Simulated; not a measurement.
# Surface and inner atoms of Al: density of states

A free-standing slab of Al with (111) faces, 6 atomic layers thick. Calculated with the PBEsol functional (a plane-wave cutoff of 420 eV and 18 × 18 × 1 k-points). Curves are smoothed (Gaussian, σ = 0.15 eV).

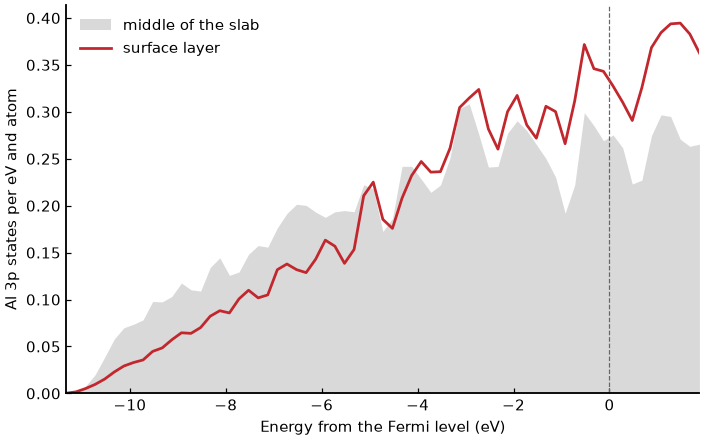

In the range drawn the filled Al 3p states of a surface atom lie at −3.61 eV on average, those of an atom in the middle of the slab at −4.30 eV. At the Fermi level the surface atom has 0.33 Al 3p states per eV, the inner one 0.27.

So thin a slab has no true bulk in its middle.

Cost of the run (SCF, states at listed k-points and DOS, PBEsol, Al, 6 atoms, k-mesh 18×18×1, cutoff 420 eV): 2.7 s of wall time on 8 threads of Arm Neoverse V1, shared host.
